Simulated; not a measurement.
# TlF (101): surface energy and levels

This session takes TlF and sets out to find the bulk's equilibrium cell, then compute energy, relaxation and work function or band edges of the (101) face.

Program: an electronic-structure code. Level of theory: DFT PBEsol, scalar-relativistic, plane waves, PAW. These are calculated values, not measurements.

## Step 1: Starting point

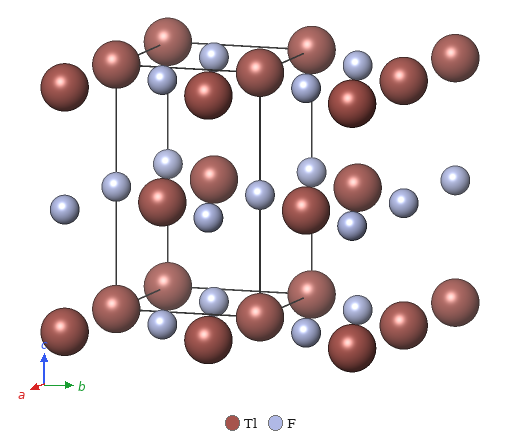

The starting structure, seen slightly off an axis (thallium brown, fluorine light blue). 2×2×1 cells are drawn. Atoms on the faces are drawn again on the opposite ones. The cell drawn here is the conventional one.

As a file:

```cif
data_structure
_symmetry_space_group_name_H-M 'I4/mmm'
_symmetry_Int_Tables_number 139
_cell_length_a 3.7710
_cell_length_b 3.7710
_cell_length_c 6.1150
_cell_angle_alpha 90.000
_cell_angle_beta 90.000
_cell_angle_gamma 90.000
_cell_volume 86.96
loop_
_atom_site_label
_atom_site_type_symbol
_atom_site_symmetry_multiplicity
_atom_site_Wyckoff_symbol
_atom_site_fract_x
_atom_site_fract_y
_atom_site_fract_z
_atom_site_occupancy
Tl1 Tl 2 a 0.00000 0.00000 0.00000 1
F1 F 2 b 0.50000 0.50000 0.00000 1
```

Source of the structure: the Crystallography Open Database.

## Step 2: Quick check of gap, pressure and forces

Input file input.yaml:

```yaml
crystal:
  lattice:
    - [-1.8855000237, 1.8855000237, 3.0575000385]
    - [1.8855000237, -1.8855000237, 3.0575000385]
    - [1.8855000237, 1.8855000237, -3.0575000385]
  atoms:
    - { symbol: Tl, position: [0.0, 0.0, 0.0] }
    - { symbol: F, position: [0.5, 0.5, 0.0] }
basis:
  ecutwfc: 420
kpoints:
  mp_grid: { grid: [6, 6, 6] }
hamiltonian:
  xc: pbesol
scf:
  occupations: { method: gaussian, width: 0.1 }
output:
  forces: true
  stress: true
  eigenvalues: true
```

Command:

```
$ dft run input.yaml --threads 2 --pin off --max-ram 4096MiB --backend cpu --events-out ev --progress --plain --runs-dir out
```

The log of the run, shortened:

```text
Warning: RAYON_NUM_THREADS=2 ignored (pool sized by the plan → 2); use --threads N
[...]
Pseudopotentials: kind: paw
Pseudopotential: Tl, paw, valence charge 13, recommended cutoff 420 eV (normal), Tl.paw
Pseudopotential: F, paw, valence charge 7, recommended cutoff 420 eV (normal), F.paw
Functional definition: PBEsol
[...]
Crystal: 2 atoms, lattice volume = 43.479 Å³
Basis set: ecut = 420 eV, 831 PW (Γ), exchange–correlation on 60×60×60 points (8 copies of the dense FFT grid, shifted against one another)
Bands: 14, of which v1, the nominal top of the filled ones, is band 10 counted from 1 (9 counted from 0)
Symmetry: 16 space group operations
Space group: I4/mmm (ITA 139), of the structure as read, at distance tolerance 3.5e-5 Å
[...]
SCF converged after 6 iterations
Free energy (F): -12096.491624 eV
[...]
E sigma→0 (E₀):  -12096.491624 eV
Fermi energy:    6.371287 eV
[...]
--- Forces (eV/Å), atoms counted from 1 ---
  atom   1  Tl     0.00000000     0.00000000     0.00000000
  atom   2  F      0.00000000     0.00000000     0.00000000
[...]
--- Stress (GPa, compression-positive) ---
        1.713891       0.000000       0.000000
        0.000000       1.713891       0.000000
        0.000000      -0.000000      -2.341046
  P = ⅓ Tr σ = 0.3622 GPa (3.622 kbar)
--- Band table (eV; the first three rows and the last of 30) ---
  k-point 0: bands = ["-15.6686", "-4.1285", "-4.0656", "-4.0656", "-4.0520", "-3.8883", "0.4300", "2.6022", "2.6022", "2.8980", "14.0189", "15.7585", "15.7585", "17.5191"]
[...]
```

Run time: 0.57 s. Hardware: 2 threads of Intel Xeon Platinum 8488C (Sapphire Rapids), shared host; peak memory 0.36 GiB.

From the probe: pressure 0.4 GPa, largest force 0.00 eV/Å, gap on this mesh 1.85 eV. By this gap the next run takes a mesh of 10×10×10 and a smearing of 0.02 eV.

(Continued in part 2 of 4.)
